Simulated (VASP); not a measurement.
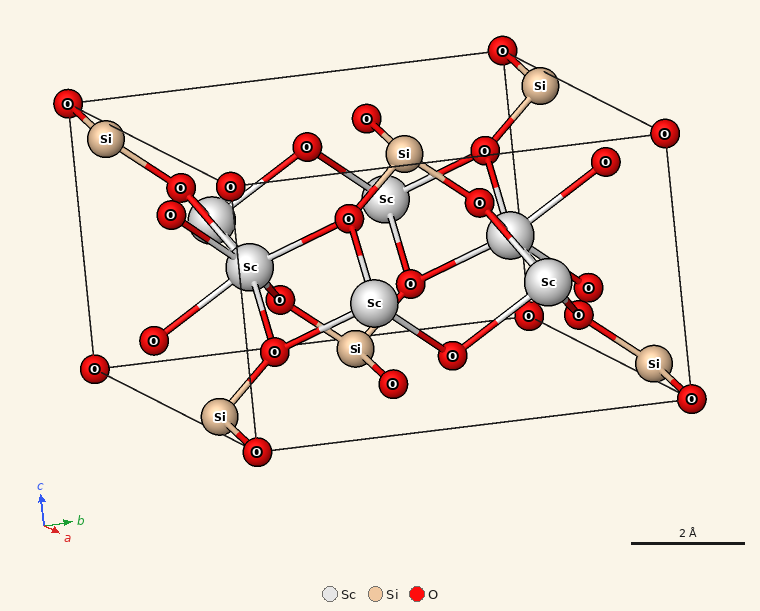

Fig. 1: The structure (ball-and-stick view of the cell 2 times as large as that of the calculation, set on its symmetry axes, seen slightly off an axis). An atom can appear more than once, as a periodic image.

Run report: Sc2Si2O7, dielectric calculation (part 1 of 2)

- system: Sc2Si2O7 (C2/m, 11 atoms in the cell)
- method: Kohn-Sham DFT of a periodic cell, LDA, VASP PAW LDA potentials, recommended, no spin polarisation (VASP 6.6.1)

The structure derives from an entry of the Crystallography Open Database. It belongs to a series of runs on one base structure; here: grid = ENCUT=250 k=4x4x4 EDIFF=1e-08 PREC=Accurate LREAL=False SIGMA=0.01.

INCAR:
```
ALGO     = Normal         # electronic algorithm
EDIFF    = 1E-8           # SCF threshold, eV
ENCUT    = 250            # plane-wave cutoff, eV
ISIF     = 2              # what is computed and relaxed
ISMEAR   = 0              # smearing method
LASPH    = True           # aspherical terms in the spheres
LCHARG   = False          # write CHGCAR
LEPSILON = True           # dielectric tensor by DFPT
LREAL    = False          # projectors in reciprocal space
LWAVE    = False          # write WAVECAR
NELM     = 100            # most SCF steps
PREC     = Accurate       # precision mode
SIGMA    = 0.01           # smearing width, eV
```

KPOINTS:
```
k-points
0
Gamma
  4 4 4
```

POSCAR:
```
Sc2Si2O7
1.0
    3.2800000000     -4.2900000000      0.0000000000
    3.2800000000      4.2900000000      0.0000000000
   -1.0767443201      0.0000000000      4.6160829357
Sc Si O
2 2 7
Direct
    0.3000000000      0.7000000000      0.5000000000
    0.7000000000      0.3000000000      0.5000000000
    0.7780000000      0.7780000000      0.0640000000
    0.2220000000      0.2220000000      0.9360000000
    0.4000000000      0.1000000000      0.7310000000
    0.9000000000      0.6000000000      0.2690000000
    0.6000000000      0.9000000000      0.2690000000
    0.1000000000      0.4000000000      0.7310000000
    0.5970000000      0.5970000000      0.7670000000
    0.4030000000      0.4030000000      0.2330000000
    0.0000000000      0.0000000000      0.0000000000
```

Command:
```bash
cat potpaw_LDA.64/Sc_sv/POTCAR potpaw_LDA.64/Si/POTCAR potpaw_LDA.64/O/POTCAR > POTCAR
mpirun -np 1 vasp_std > vasp.out
```

OSZICAR:
```
N       E                     dE             d eps       ncg     rms          rms(c)
DAV:   1     0.761283035807E+03    0.76128E+03   -0.23517E+04  2216   0.986E+02
DAV:   2     0.177872415080E+02   -0.74350E+03   -0.73370E+03  2472   0.448E+02
DAV:   3    -0.110048396631E+03   -0.12784E+03   -0.12045E+03  3309   0.162E+02
DAV:   4    -0.115900495635E+03   -0.58521E+01   -0.58375E+01  3248   0.410E+01
DAV:   5    -0.116016967913E+03   -0.11647E+00   -0.11633E+00  3312   0.586E+00    0.266E+01
DAV:   6    -0.103809910788E+03    0.12207E+02   -0.39910E+01  3128   0.496E+01    0.132E+01
DAV:   7    -0.103149512199E+03    0.66040E+00   -0.44650E+00  3392   0.146E+01    0.639E+00
DAV:   8    -0.102947840951E+03    0.20167E+00   -0.16845E+00  2882   0.687E+00    0.189E+00
DAV:   9    -0.102869090604E+03    0.78750E-01   -0.79173E-01  2976   0.566E+00    0.739E-01
DAV:  10    -0.102861255427E+03    0.78352E-02   -0.56512E-02  3040   0.203E+00    0.284E-01
[... 137 further cycles ...]
RMM:  10    -0.918623379064E+00    0.10606E-03   -0.28348E-05  3994   0.121E-02    0.230E-03
RMM:  11    -0.918678499017E+00   -0.55120E-04   -0.44195E-05  3808   0.660E-03    0.410E-04
RMM:  12    -0.918676505225E+00    0.19938E-05   -0.48958E-05  4079   0.443E-03    0.279E-04
RMM:  13    -0.918681302541E+00   -0.47973E-05   -0.25666E-05  4018   0.452E-03    0.822E-05
RMM:  14    -0.918674154072E+00    0.71485E-05    0.22980E-05  4004   0.452E-03    0.779E-05
RMM:  15    -0.918677616625E+00   -0.34626E-05   -0.16185E-06  4052   0.463E-03    0.432E-05
RMM:  16    -0.918678833234E+00   -0.12166E-05   -0.13064E-05  3930   0.470E-03    0.163E-05
RMM:  17    -0.918678755135E+00    0.78099E-07   -0.11991E-05  3860   0.476E-03    0.147E-05
RMM:  18    -0.918678506646E+00    0.24849E-06   -0.10297E-05  3887   0.480E-03    0.116E-05
RMM:  19    -0.918678321771E+00    0.18488E-06   -0.87821E-06  3953   0.481E-03    0.798E-06
```

Parts of OUTCAR:
```
EDIFF = 1E-8
   ENCUT = 250
   ISIF = 2
   ISMEAR = 0
   LASPH = True
   LEPSILON = True
   LREAL = False
   NELM = 100
   PREC = Accurate

 Found     24 irreducible k-points:

 Following reciprocal coordinates:
            Coordinates               Weight
  0.000000  0.000000  0.000000      1.000000
  0.250000  0.000000 -0.000000      4.000000
  0.500000  0.000000 -0.000000      2.000000
  0.250000  0.250000 -0.000000      2.000000
  0.500000  0.250000 -0.000000      4.000000
 -0.250000  0.250000  0.000000      2.000000
   k-points           NKPTS =     24   k-points in BZ     NKDIM =     24   number of bands    NBANDS=     43
   number of dos      NEDOS =    301   number of ions     NIONS =     11
   total plane-waves  NPLWV =  18816
   dimension x,y,z NGX =    28 NGY =   28 NGZ =   24
   dimension x,y,z NGXF=    56 NGYF=   56 NGZF=   48
   ions per type =               2   2   7
   NGX,Y,Z   is equivalent  to a cutoff of   8.62,  8.62,  8.42 a.u.
   NGXF,Y,Z  is equivalent  to a cutoff of  17.24, 17.24, 16.84 a.u.
 SYSTEM =  unknown system
   PREC   = accura    normal or accurate (medium, high low for compatibility)
   ISTART =      0    job   : 0-new  1-cont  2-samecut
   ICHARG =      2    charge: 1-file 2-atom 10-const
   ISPIN  =      1    spin polarized calculation?
   LNONCOLLINEAR =      F non collinear calculations
   LSORBIT =      F    spin-orbit coupling
   LASPH  =      T    aspherical Exc in radial PAW
   ENCUT  =  250.0 eV  18.37 Ry    4.29 a.u.   6.96  6.96  6.11*2*pi/ulx,y,z
   NELM   =    100;   NELMIN=  2; NELMDL= -5     # of ELM steps
   EDIFF  = 0.1E-07   stopping-criterion for ELM
   LREAL  =      F    real-space projection
   EDIFFG = 0.1E-06   stopping-criterion for IOM
   NSW    =      0    number of steps for IOM
   IBRION =     -1    ionic relax: 0-MD 1-quasi-New 2-CG
   NFREE  =      0    steps in history (QN), initial steepest desc. (CG)
   ISIF   =      2    stress and relaxation
   ISYM   =      2    0-nonsym 1-usesym 2-fastsym
   POTIM  = 0.5000    time-step for ionic-motion
   TEBEG  =    0.0;   TEEND  =   0.0 temperature during run
   PSTRESS=    0.0 pullay stress
   NELECT =      72.0000    total number of electrons
   NUPDOWN=      -1.0000    fix difference up-down
   EMIN   =  10.00;   EMAX   =-10.00  energy-range for DOS
   EFERMI =   0.00;   METHOD = LEGACY
   ISMEAR =     0;   SIGMA  =   0.01  broadening in eV -4-tet -1-fermi 0-gaus
   EFERMI_NEDOS =   21; number of points for ismear=-14 and -15
   IALGO  =     38    algorithm
   IMIX   =      4    mixing-type and parameters
     AMIX     =   0.40;   BMIX     =  1.00
     AMIX_MAG =   1.60;   BMIX_MAG =  1.00
  volume/ion in A,a.u.               =      11.81        79.70
  Fermi-wavevector in a.u.,A,eV,Ry     =   1.344748  2.541204 24.604040  1.808346
  Thomas-Fermi vector in A             =   2.472716
   LORBIT       =      0    0 simple, 1 ext, 2 COOP (PROOUT), +10 PAW based schemes
   GGA     = CA    functional components
   LHFCALC =     F    Hartree Fock is set to
   AEXX    =    0.0000 exact exchange contribution
   IVDW    =     0    specifies the selected vdW correction
   LEPSILON=     T    determine dielectric tensor
   LRPA    =     F    only Hartree local field effects (RPA)
 non-spin polarized calculation
 Gauss-broadening in eV      SIGMA  =   0.01
  energy-cutoff  :      250.00
  volume of cell :      129.91
 maximum number of plane-waves:      1176
   NGX = 13   NGY = 13   NGZ = 13

--------------------------------------- Ionic step        1  -------------------------------------------

 number of electron      72.0000129 magnetization

 E-fermi :   2.4998     XC(G=0): -10.8496     alpha+bet :-11.6878

 val. band max:        2.3828071883   @ k =   0.0000   0.0000   0.5000
 cond. band min:       6.4117115933   @ k =   0.5000   0.5000  -0.0000
 fundamental gap:      4.0289044050
 Fermi energy:         2.4998445501

 k-point     1 :       0.0000    0.0000    0.0000
  band No.  band energies     occupation
      1     -44.9089      2.00000
      2     -44.8843      2.00000
      3     -24.0024      2.00000
      4     -23.9737      2.00000
      5     -23.9607      2.00000
      6     -23.8750      2.00000
      7     -23.8483      2.00000
      8     -23.7702      2.00000
      9     -17.5449      2.00000
     10     -15.5977      2.00000
     11     -15.2000      2.00000
     12     -14.3793      2.00000
     13     -14.2989      2.00000
     14     -14.2459      2.00000
     15     -14.2065      2.00000
     16      -6.2420      2.00000
     17      -3.6888      2.00000
     18      -2.5471      2.00000
     19      -2.3677      2.00000
     20      -2.2942      2.00000
     21      -1.8733      2.00000
     22      -1.5061      2.00000
     23      -1.4101      2.00000
     24      -1.1793      2.00000
     25      -0.1520      2.00000
     26      -0.1415      2.00000
     27      -0.0636      2.00000
     28       0.2537      2.00000
     29       0.3221      2.00000
     30       0.6102      2.00000
     31       1.2525      2.00000
     32       1.4423      2.00000
     33       1.5159      2.00000
     34       1.7476      2.00000
     35       2.0522      2.00000
     36       2.2646      2.00000
     37       6.5503      0.00000
     38       6.7097      0.00000
     39       7.1085      0.00000
     40       7.1889      0.00000
     41       7.2333      0.00000
     42       7.4794      0.00000
     43       7.6619      0.00000

 k-point     2 :       0.2500    0.0000   -0.0000
  band No.  band energies     occupation
      1     -44.9054      2.00000
      2     -44.8876      2.00000
      3     -23.9907      2.00000
      4     -23.9700      2.00000
      5     -23.9486      2.00000
      6     -23.8851      2.00000
      7     -23.8411      2.00000
      8     -23.7992      2.00000
      9     -17.5000      2.00000
     10     -15.7322      2.00000
     11     -15.0180      2.00000
     12     -14.4428      2.00000
     13     -14.3254      2.00000
     14     -14.2599      2.00000
     15     -14.2016      2.00000
     16      -6.3022      2.00000
     17      -3.4840      2.00000
     18      -2.6109      2.00000
     19      -2.3679      2.00000
     20      -2.2726      2.00000
     21      -1.7597      2.00000
     22      -1.5687      2.00000
     23      -1.1856      2.00000
     24      -0.8754      2.00000
     25      -0.3976      2.00000
     26      -0.2023      2.00000
     27      -0.0734      2.00000
     28       0.0791      2.00000
     29       0.3547      2.00000
     30       0.7014      2.00000
     31       1.0335      2.00000
     32       1.3987      2.00000
     33       1.4570      2.00000
     34       1.8078      2.00000
     35       1.8298      2.00000
     36       2.2131      2.00000
     37       6.6384      0.00000
     38       6.8181      0.00000
     39       7.0028      0.00000
     40       7.1596      0.00000
     41       7.3301      0.00000
     42       7.4165      0.00000
     43       8.1154      0.00000

 k-point     3 :       0.5000    0.0000   -0.0000
  band No.  band energies     occupation
      1     -44.9003      2.00000
      2     -44.8923      2.00000
      3     -23.9990      2.00000
      4     -23.9395      2.00000
      5     -23.9133      2.00000
      6     -23.8974      2.00000
      7     -23.8719      2.00000
      8     -23.8184      2.00000
      9     -17.4500      2.00000
     10     -15.8175      2.00000
     11     -14.8886      2.00000
     12     -14.4888      2.00000
     13     -14.3621      2.00000
     14     -14.2607      2.00000
     15     -14.2089      2.00000
     16      -6.3639      2.00000
     17      -3.0592      2.00000
     18      -2.8909      2.00000
     19      -2.4654      2.00000
     20      -2.2409      2.00000
     21      -1.6925      2.00000
     22      -1.0448      2.00000
     23      -0.9738      2.00000
     24      -0.7114      2.00000
     25      -0.6989      2.00000
     26      -0.4048      2.00000
     27      -0.3721      2.00000
     28       0.0369      2.00000
     29       0.4998      2.00000
     30       0.6332      2.00000
     31       1.1113      2.00000
     32       1.3612      2.00000
     33       1.4201      2.00000
     34       1.5799      2.00000
     35       1.9141      2.00000
     36       2.1225      2.00000
     37       6.6102      0.00000
     38       6.7566      0.00000
     39       6.9463      0.00000
     40       7.2355      0.00000
     41       7.4116      0.00000
     42       7.4833      0.00000
     43       8.4644      0.00000

 k-point     4 :       0.2500    0.2500   -0.0000
  band No.  band energies     occupation
      1     -44.9005      2.00000
      2     -44.8926      2.00000
      3     -24.0030      2.00000
      4     -23.9340      2.00000
      5     -23.9163      2.00000
      6     -23.8870      2.00000
      7     -23.8829      2.00000
      8     -23.8162      2.00000
      9     -17.4553      2.00000
     10     -15.8194      2.00000
     11     -14.8691      2.00000
     12     -14.4448      2.00000
     13     -14.4084      2.00000
     14     -14.3496      2.00000
     15     -14.1497      2.00000
     16      -6.3668      2.00000
     17      -3.1942      2.00000
     18      -2.7147      2.00000
     19      -2.4021      2.00000
     20      -2.3006      2.00000
     21      -1.6276      2.00000
     22      -1.1468      2.00000
     23      -1.0809      2.00000
     24      -0.9022      2.00000
     25      -0.7067      2.00000
     26      -0.3880      2.00000
     27      -0.2313      2.00000
     28       0.1752      2.00000
     29       0.5170      2.00000
     30       0.6517      2.00000
     31       0.7857      2.00000
     32       1.0757      2.00000
     33       1.6914      2.00000
     34       1.7306      2.00000
     35       1.8551      2.00000
     36       2.0810      2.00000
     37       6.6796      0.00000
     38       6.8641      0.00000
     39       6.9987      0.00000
     40       7.1191      0.00000
     41       7.3488      0.00000
     42       7.3770      0.00000
     43       8.4453      0.00000
```

The VASP run behind this (11 atoms in its input) took 5.2 min of wall time on one MPI rank of Intel Xeon Platinum 8488C (Sapphire Rapids). The host was shared with other jobs, which can slow a run.
